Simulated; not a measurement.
# Cu: vibrational heat capacity

Copper (Cu) in the cubic space group Fm3̄m; a = 3.564 Å. The phonons behind the curve were computed with PBEsol by density-functional perturbation theory on 6 × 6 × 6 wavevectors (a plane-wave cutoff of 420 eV and 24 × 24 × 24 k-points), at the computed lattice constants.

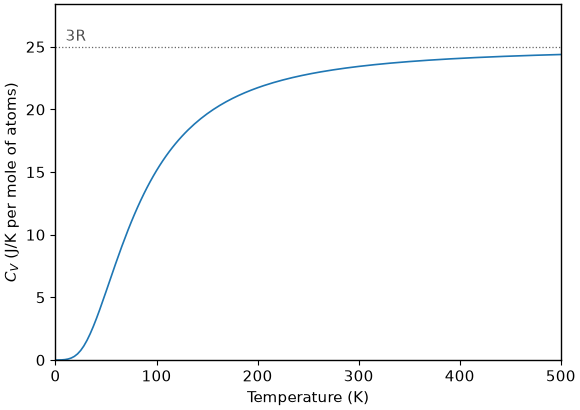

At 300 K the heat capacity is 23.4 J/K per mole of atoms, 94 % of the classical 3R = 24.9. It passes half of the classical value at 83 K. The highest phonon frequency is 262 cm⁻¹, which corresponds to 378 K: far below that temperature the stiffest modes are hardly excited. The calculation is harmonic and at constant volume, so a measured heat capacity at constant pressure lies somewhat higher at high temperature.

The run (DFPT phonons, PBEsol, Cu, 1 atom, k-mesh 24×24×24, cutoff 420 eV, q-mesh 6×6×6) took 8.7 min on 8 threads of Arm Neoverse V1, shared host.
